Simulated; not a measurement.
# Zn8HSe8I: the cost of one run

Program: an electronic-structure code. Level of theory: DFT PBE+D3(BJ), scalar-relativistic, plane waves, PAW. These are calculated values, not measurements.

2 further runs of the same task are left out: 2 set aside as unsound or not needed.

## Step 1: The structure to begin with

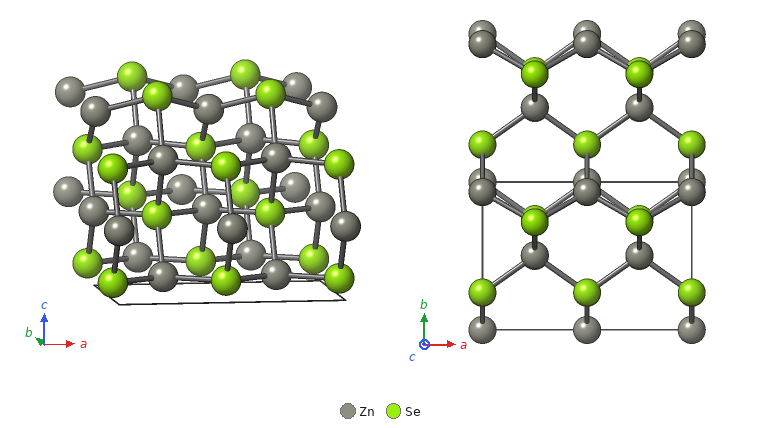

The starting structure, seen from the side (left, normal up) and from above (right) (zinc grey, selenium green; 1×2 surface cells, with atoms on the cell's edges repeated; the outline under the slab is one cell, and the vacuum is left out).

As a file:

```cif
data_structure
_symmetry_space_group_name_H-M 'P 1'
_symmetry_Int_Tables_number 1
_cell_length_a 7.9973
_cell_length_b 5.6549
_cell_length_c 21.9980
_cell_angle_alpha 90.000
_cell_angle_beta 90.000
_cell_angle_gamma 90.000
_cell_volume 994.84
loop_
_atom_site_label
_atom_site_type_symbol
_atom_site_fract_x
_atom_site_fract_y
_atom_site_fract_z
_atom_site_occupancy
Zn1 Zn 0.25000 0.50000 0.36367 1
Zn2 Zn 0.75000 0.50000 0.36367 1
Se1 Se 0.50000 0.25000 0.36367 1
Se2 Se 0.00000 0.25000 0.36367 1
Zn3 Zn 0.50000 0.00000 0.45456 1
Zn4 Zn 0.00000 0.00000 0.45456 1
Se3 Se 0.75000 0.75000 0.45456 1
Se4 Se 0.25000 0.75000 0.45456 1
Zn5 Zn 0.75000 0.50499 0.55000 1
Zn6 Zn 0.25000 0.50499 0.55000 1
Se5 Se 0.00000 0.25366 0.54573 1
Se6 Se 0.50000 0.25366 0.54573 1
Zn7 Zn 0.00000 0.93205 0.61623 1
Zn8 Zn 0.50000 0.93205 0.61623 1
Se7 Se 0.25000 0.72815 0.64511 1
Se8 Se 0.75000 0.72815 0.64511 1
```

Planes are indexed in the bulk's conventional cell (F-43m (No. 216)), a = 5.655 Å, b = 5.655 Å, c = 5.655 Å, α = 90.00°, β = 90.00°, γ = 90.00°.

This (110) slab, 6.0 Å thick as cut, with 16 Å of vacuum, in a 2×1 surface cell; its outer planes are ZnSe (top) and ZnSe (bottom), was relaxed beforehand with its lower half held: -70317.1474 eV, gap on the mesh 1.40 eV, ionisation potential 5.57 eV (top face), 5.20 eV (bottom face), electron affinity 4.17 eV (top face), 3.80 eV (bottom face), dipole along +c -0.091 e·Å per cell.

## Step 2: HI, tilted, over a top (Se) site

File input.yaml:

```yaml
crystal:
  lattice:
    - [7.9972834977, 0.0, 0.0]
    - [0.0, 5.6549333923, 0.0]
    - [0.0, 0.0, 25.3545626233]
  atoms:
    - { symbol: Zn, position: [0.25, 0.5, 0.3155250642] }
    - { symbol: Zn, position: [0.75, 0.5, 0.3155250642] }
    - { symbol: Se, position: [0.5, 0.25, 0.3155250642] }
    - { symbol: Se, position: [0.0, 0.25, 0.3155250642] }
    - { symbol: Zn, position: [0.5, 0.0, 0.3943795451] }
    - { symbol: Zn, position: [0.0, 0.0, 0.3943795451] }
    - { symbol: Se, position: [0.75, 0.75, 0.3943795451] }
    - { symbol: Se, position: [0.25, 0.75, 0.3943795451] }
    - { symbol: Zn, position: [0.75, 0.5049888883, 0.4771876578] }
    - { symbol: Zn, position: [0.25, 0.5049888883, 0.4771876578] }
    - { symbol: Se, position: [0.0, 0.2536586316, 0.4734856034] }
    - { symbol: Se, position: [0.5, 0.2536586316, 0.4734856034] }
    - { symbol: Zn, position: [0.0, -0.0679506577, 0.5346495127] }
    - { symbol: Zn, position: [0.5, -0.0679506577, 0.5346495127] }
    - { symbol: Se, position: [0.25, 0.7281469225, 0.5597104233] }
    - { symbol: Se, position: [0.75, 0.7281469225, 0.5597104233] }
    - { symbol: I, position: [0.1325770132, 0.638728811, 0.702745823] }
    - { symbol: H, position: [0.25, 0.7281469225, 0.6492406602] }
basis:
  ecutwfc: 420
kpoints:
  mp_grid: { grid: [2, 3, 1] }
hamiltonian:
  xc: pbe
  dispersion: d3bj
scf:
  occupations: { method: gaussian, width: 0.05 }
output:
  forces: true
  eigenvalues: true
relax:
  adjacent_minimum: "off"
  f_tol: 0.04
  max_steps: 100
  constraints: [{ sites: [0, 1, 2, 3, 4, 5, 6, 7] }]
efield:
  axis: 3
  dipole_correction: true
  ramp_width: 0.04
```

Started as:

```bash
$ dft run input.yaml --threads 4 --pin off --max-ram 10240MiB --backend cpu --events-out ev --progress --plain --runs-dir out
```

What time and memory should one allow on 4 threads of Intel Xeon 6975P-C (Granite Rapids), shared host?

About 6.5 min, with a peak of 2.8 GiB.
